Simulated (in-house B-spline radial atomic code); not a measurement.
# Bi⁴⁴⁺: ionisation energy by several methods

How far do functionals differ on the ionisation energy of Bi⁴⁴⁺? Each run solves Bi⁴⁴⁺ and then the next ion ([Kr] 4d2).

The numbers are computed with in-house B-spline radial atomic code version 1 (scalar-relativistic (X2C), several functionals, spin-polarised; spherical all-electron atom at the radial basis limit), except any that are marked as measured or tabulated.

## 1. The system

- element: bismuth (Z = 83)
- charge: +44
- electrons: 39
- configuration: [Kr] 4d3
- nucleus: Fermi, rms radius 5.521 fm

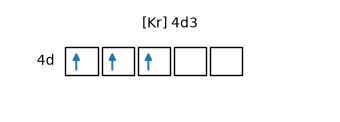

Occupation of the outer shells (arrows by Hund's rule).

Where spins are not typed, each open shell is filled with up spins first.

## 2. M06-L

Input settings:

```ini
Z = 83
electrons = 39.0
configuration = [Kr] 4d3
hamiltonian = x2c
method = m06l
spin_polarised = True
nucleus = fermi
rms_radius = 5.5211
mass_number = 209
atomic_mass = 208.980398599
speed_of_light = 137.035999084
```

Main fields of the result record, rounded:

```text
{
  "status": "converged",
  "warnings": ["states collapsed into the nucleus by a negative tau potential were left out of the aufbau"],
  "scf [iteration, energy, orbital gradient]": [
    [1, -20249.8616478, 0.347],
    [2, -20249.8929675, 0.00442],
    [3, -20249.892976, 0.0022],
    [4, -20249.8929768, 0.00113],
    [5, -20249.8929809, 0.000509],
    [6, -20249.8929822, 0.000479],
    [7, -20249.8929827, 5.72e-05],
    [8, -20249.8929827, 0.000108],
    [9, -20249.8929827, 9.82e-06],
    [10, -20249.8929827, 3.69e-06],
    [11, -20249.8929827, 2.36e-06],
    [12, -20249.8929827, 1.3e-06],
    [13, -20249.8929827, 3.51e-07]
  ],
  "energy [hartree]": {"total": -20249.8929827, "kinetic": 23897.3904256, "nuclear": -48196.08793, "coulomb": 4366.64723654, "xc": -317.842714867},
  "orbitals [hartree, bohr; first row names the columns]": [
    ["name", "occ", "eps", "<r>", "<r^2>", "<1/r>", "r_max"],
    ["1s up", 1.0, -3399.0937, 0.01492, 0.00031643, 115.97, 0.0086445],
    ["1s down", 1.0, -3399.0882, 0.01492, 0.00031643, 115.97, 0.0086445],
    ["2s up", 1.0, -675.68635, 0.065515, 0.0051515, 27.428, 0.055961],
    ["2s down", 1.0, -675.48479, 0.065507, 0.0051503, 27.433, 0.055952],
    ["2p up", 3.0, -591.81785, 0.059828, 0.0043959, 21.627, 0.046218],
    ["2p down", 3.0, -591.65334, 0.059817, 0.0043945, 21.631, 0.046212],
    ["3s up", 1.0, -220.27174, 0.16897, 0.032781, 9.9405, 0.15765],
    ["3s down", 1.0, -220.19212, 0.16892, 0.032755, 9.9385, 0.15772],
    ["3p up", 3.0, -195.9301, 0.17024, 0.033684, 8.4034, 0.15728],
    ["3p down", 3.0, -195.83678, 0.17017, 0.033643, 8.4033, 0.15735],
    ["3d up", 5.0, -170.84839, 0.15474, 0.027908, 7.7156, 0.12838],
    ["3d down", 5.0, -170.68473, 0.15474, 0.027895, 7.7139, 0.12847],
    ["4s up", 1.0, -100.20464, 0.34413, 0.13325, 4.5957, 0.33863],
    ["4s down", 1.0, -99.61909, 0.34449, 0.13356, 4.59, 0.33857],
    ["4p up", 3.0, -91.204574, 0.35615, 0.14359, 4.0513, 0.35061],
    ["4p down", 3.0, -90.648856, 0.35677, 0.14411, 4.0424, 0.3507],
    ["4d up", 3.0, -81.240985, 0.35565, 0.14457, 3.7364, 0.34594]
  ],
  "sum_r [bohr^k]": {"-1": 608.6967, "1": 7.320661, "2": 2.147442},
  "radius_at_0.001 [bohr]": 0.953,
  "radius_enclosing [bohr]": {"0.5": 0.1492, "0.9": 0.3952, "0.99": 0.5721},
  "slater [hartree]": {
    "F0(4p up,4p up)": 2.516,
    "F2(4p up,4p up)": 1.3054,
    "F0(4p up,4p down)": 2.5138,
    "F2(4p up,4p down)": 1.3042,
    "F0(4p up,4d up)": 2.5147,
    "F2(4p up,4d up)": 1.2844,
    "G1(4p up,4d up)": 1.5918,
    "G3(4p up,4d up)": 1.023,
    "F0(4p down,4p down)": 2.5116,
    "F2(4p down,4p down)": 1.3031,
    "F0(4p down,4d up)": 2.5125,
    "F2(4p down,4d up)": 1.2833,
    "F0(4d up,4d up)": 2.5214,
    "F2(4d up,4d up)": 1.2834,
    "F4(4d up,4d up)": 0.87591
  },
  "ionisation_energy [hartree]": 82.3857673
}
```

It took 0.69 s on 1 thread, shared host.

The run also solves the next ion with the same method; the record keeps the difference, ionisation_energy. radius_at_0.001 is where the density falls to 0.001 electrons per bohr³. Meta-GGA runs start from a PBE run whose iterations are not counted.

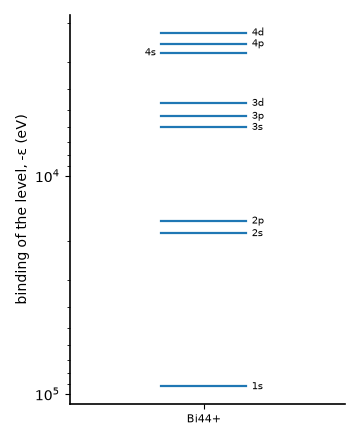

Orbital energies of this run on a logarithmic scale (up spins).

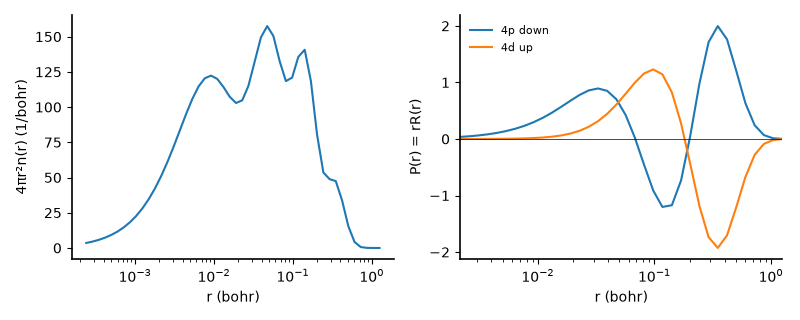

Radial density (left) and the radial functions of 4p down, 4d up (right).

Clear maxima of the radial density (full grid of the record): 0.0092, 0.047, 0.14 bohr.

## 3. LDA (PW92)

Changes to the settings of step 2:

```diff
@@ -4,3 +4,3 @@
 hamiltonian = x2c
-method = m06l
+method = lda,pw
 spin_polarised = True
```

Main fields:

```text
{
  "status": "converged",
  "scf [iteration, energy, orbital gradient]": [
    [1, -20096.7539726, 10.6],
    [2, -20230.752033, 2.04],
    [3, -20236.214103, 0.801],
    [4, -20237.0825618, 0.313],
    [5, -20237.2343942, 0.0679],
    [6, -20237.2420167, 0.000528],
    [7, -20237.2420172, 5.4e-06],
    [8, -20237.2420172, 1.88e-07]
  ],
  "energy [hartree]": {"total": -20237.2420172, "kinetic": 23877.3282703, "nuclear": -48175.5819684, "coulomb": 4366.0418344, "xc": -305.030153472},
  "orbitals [hartree, bohr; first row names the columns]": [
    ["name", "occ", "eps", "<r>"],
    ["1s up", 1.0, -3392.4197, 0.014932],
    ["1s down", 1.0, -3392.4137, 0.014932],
    ["2s up", 1.0, -673.20015, 0.065595],
    ["2s down", 1.0, -673.05426, 0.065591],
    ["2p up", 3.0, -590.29172, 0.05983],
    ["2p down", 3.0, -590.16748, 0.059825],
    ["3s up", 1.0, -219.09612, 0.16944],
    ["3s down", 1.0, -218.99605, 0.16938],
    ["3p up", 3.0, -195.17545, 0.17053],
    ["3p down", 3.0, -195.06896, 0.17046],
    ["3d up", 5.0, -170.41482, 0.15479],
    ["3d down", 5.0, -170.28071, 0.15475],
    ["4s up", 1.0, -99.705806, 0.34426],
    ["4s down", 1.0, -99.358497, 0.34434],
    ["4p up", 3.0, -90.884813, 0.35628],
    ["4p down", 3.0, -90.54272, 0.35645],
    ["4d up", 3.0, -81.168626, 0.35513]
  ],
  "sum_r [bohr^k]": {"-1": 608.4064, "1": 7.321679, "2": 2.148626},
  "ionisation_energy [hartree]": 82.3376846
}
```

Wall time 0.27 s (1 thread, shared host).

## 4. RPBE

Changes to the settings of step 3:

```diff
@@ -4,3 +4,3 @@
 hamiltonian = x2c
-method = lda,pw
+method = rpbe,pbe
 spin_polarised = True
```

Main fields:

```text
{
  "status": "converged",
  "scf [iteration, energy, orbital gradient]": [
    [1, -20110.8358474, 10.6],
    [2, -20245.3842908, 1.97],
    [3, -20250.6649041, 0.776],
    [4, -20251.5109452, 0.306],
    [5, -20251.6607846, 0.0645],
    [6, -20251.6680145, 0.00052],
    [7, -20251.6680149, 7.41e-06],
    [8, -20251.6680149, 1.85e-07]
  ],
  "energy [hartree]": {"total": -20251.6680149, "kinetic": 23906.6040327, "nuclear": -48205.7297239, "coulomb": 4367.05275182, "xc": -319.595075522},
  "orbitals [hartree, bohr; first row names the columns]": [
    ["name", "occ", "eps", "<r>"],
    ["1s up", 1.0, -3395.5725, 0.014918],
    ["1s down", 1.0, -3395.5709, 0.014918],
    ["2s up", 1.0, -673.71335, 0.065545],
    ["2s down", 1.0, -673.56198, 0.065539],
    ["2p up", 3.0, -590.38921, 0.059818],
    ["2p down", 3.0, -590.26518, 0.05981],
    ["3s up", 1.0, -219.24998, 0.16926],
    ["3s down", 1.0, -219.1799, 0.1692],
    ["3p up", 3.0, -195.20881, 0.17042],
    ["3p down", 3.0, -195.12916, 0.17035],
    ["3d up", 5.0, -170.4135, 0.15474],
    ["3d down", 5.0, -170.28868, 0.15472],
    ["4s up", 1.0, -99.793453, 0.34415],
    ["4s down", 1.0, -99.404029, 0.34428],
    ["4p up", 3.0, -90.934811, 0.35623],
    ["4p down", 3.0, -90.552084, 0.35649],
    ["4d up", 3.0, -81.182089, 0.35525]
  ],
  "sum_r [bohr^k]": {"-1": 608.8508, "1": 7.320217, "2": 2.147747},
  "ionisation_energy [hartree]": 82.3470152
}
```

Wall time 0.29 s (1 thread, shared host).

## 5. AM05

Changes to the settings of step 4:

```diff
@@ -4,3 +4,3 @@
 hamiltonian = x2c
-method = rpbe,pbe
+method = am05
 spin_polarised = True
```

Main fields:

```text
{
  "status": "converged",
  "scf [iteration, energy, orbital gradient]": [
    [1, -20098.0581281, 10.6],
    [2, -20232.1498424, 2.02],
    [3, -20237.5458987, 0.795],
    [4, -20238.4064112, 0.312],
    [5, -20238.5576732, 0.067],
    [6, -20238.5651398, 0.000529],
    [7, -20238.5651403, 5.77e-06],
    [8, -20238.5651403, 1.63e-07]
  ],
  "energy [hartree]": {"total": -20238.5651403, "kinetic": 23881.1648704, "nuclear": -48179.5054311, "coulomb": 4366.14483914, "xc": -306.369418742},
  "orbitals [hartree, bohr; first row names the columns]": [
    ["name", "occ", "eps", "<r>"],
    ["1s up", 1.0, -3392.6178, 0.01493],
    ["1s down", 1.0, -3392.6127, 0.01493],
    ["2s up", 1.0, -673.24486, 0.065588],
    ["2s down", 1.0, -673.0975, 0.065584],
    ["2p up", 3.0, -590.24202, 0.059834],
    ["2p down", 3.0, -590.1178, 0.059828],
    ["3s up", 1.0, -219.1058, 0.1694],
    ["3s down", 1.0, -219.01261, 0.16934],
    ["3p up", 3.0, -195.1582, 0.17052],
    ["3p down", 3.0, -195.05722, 0.17044],
    ["3d up", 5.0, -170.40184, 0.15478],
    ["3d down", 5.0, -170.26899, 0.15474],
    ["4s up", 1.0, -99.722755, 0.34424],
    ["4s down", 1.0, -99.363604, 0.34433],
    ["4p up", 3.0, -90.892806, 0.35624],
    ["4p down", 3.0, -90.539385, 0.35643],
    ["4d up", 3.0, -81.169873, 0.35509]
  ],
  "sum_r [bohr^k]": {"-1": 608.4699, "1": 7.321092, "2": 2.148028},
  "ionisation_energy [hartree]": 82.3381537
}
```

Run time: 0.3 s. Hardware: 1 thread, shared host.

## 6. PBE

Changes to the settings of step 5:

```diff
@@ -4,3 +4,3 @@
 hamiltonian = x2c
-method = am05
+method = pbe,pbe
 spin_polarised = True
```

Main fields:

```text
{
  "status": "converged",
  "scf [iteration, energy, orbital gradient]": [
    [1, -20109.9186107, 10.6],
    [2, -20244.4159671, 1.98],
    [3, -20249.7270029, 0.779],
    [4, -20250.5768176, 0.306],
    [5, -20250.72698, 0.065],
    [6, -20250.7342774, 0.000521],
    [7, -20250.7342778, 7e-06],
    [8, -20250.7342778, 1.9e-07]
  ],
  "energy [hartree]": {"total": -20250.7342779, "kinetic": 23904.3696626, "nuclear": -48203.4553773, "coulomb": 4367.00121311, "xc": -318.649776361},
  "orbitals [hartree, bohr; first row names the columns]": [
    ["name", "occ", "eps", "<r>"],
    ["1s up", 1.0, -3395.4458, 0.014919],
    ["1s down", 1.0, -3395.4437, 0.014919],
    ["2s up", 1.0, -673.68269, 0.065548],
    ["2s down", 1.0, -673.53193, 0.065543],
    ["2p up", 3.0, -590.40961, 0.059816],
    ["2p down", 3.0, -590.28549, 0.059809],
    ["3s up", 1.0, -219.24126, 0.16927],
    ["3s down", 1.0, -219.16746, 0.16922],
    ["3p up", 3.0, -195.21461, 0.17043],
    ["3p down", 3.0, -195.13194, 0.17036],
    ["3d up", 5.0, -170.41723, 0.15475],
    ["3d down", 5.0, -170.29152, 0.15472],
    ["4s up", 1.0, -99.782686, 0.34417],
    ["4s down", 1.0, -99.39791, 0.34428],
    ["4p up", 3.0, -90.928929, 0.35625],
    ["4p down", 3.0, -90.550353, 0.35648],
    ["4d up", 3.0, -81.179467, 0.35526]
  ],
  "sum_r [bohr^k]": {"-1": 608.8143, "1": 7.320421, "2": 2.147926},
  "ionisation_energy [hartree]": 82.344695
}
```

Run time: 0.4 s. Hardware: 1 thread, shared host.

## 7. Results

| method | rung | total energy (hartree) | ΔSCF (eV) | −ε highest (eV) | ΔSCF less tabulated (eV) |
| --- | --- | --- | --- | --- | --- |
| LDA (PW92) | LDA | -20237.2420 | 2240.52 | 2208.71 (4d up) | -12.48 |
| RPBE | GGA | -20251.6680 | 2240.78 | 2209.08 (4d up) | -12.22 |
| AM05 | GGA | -20238.5651 | 2240.54 | 2208.74 (4d up) | -12.46 |
| PBE | GGA | -20250.7343 | 2240.71 | 2209.01 (4d up) | -12.29 |
| M06-L | meta-GGA | -20249.8930 | 2241.83 | 2210.68 (4d up) | -11.17 |

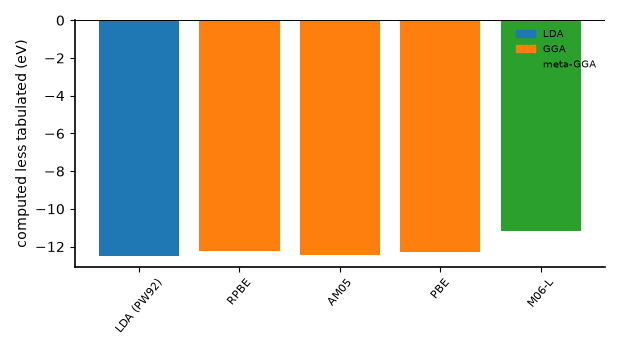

Error of each method against the tabulated value; one colour a rung.

Tables give 2253 ± 4 eV (tabulated theoretical; NIST Atomic Spectra Database) for the ionisation energy. M06-L misses by -11.17 eV, the least, and LDA (PW92) by -12.48 eV (0.55 %), the most. Mean absolute error by rung (exchange-only levels left out): LDA 12.48 eV, GGA 12.32 eV, meta-GGA 11.17 eV. All methods miss on the same side by much the same amount, which points to something that they share. Relativistic terms that these runs lack can be as large as the gaps between close methods, so the nearest may be so by luck. PBE is off by -12.29 eV. Spin-orbit coupling is left out. Open shells are averaged (over orientations, and over spins where the run is restricted), while tables refer to the lowest levels.

Members of this set that are not shown: 2 used exact exchange with fractional occupations of an open shell, which is unsound here.

Cost against accuracy (CPU time on one thread of a shared host; * marks runs that also wrote radial tables):

| method | CPU time | miss (eV) |
| --- | --- | --- |
| LDA (PW92) | 0.27 s | -12.48 |
| RPBE | 0.29 s | -12.22 |
| AM05 | 0.3 s | -12.46 |
| PBE | 0.4 s | -12.29 |
| M06-L* | 0.69 s | -11.17 |
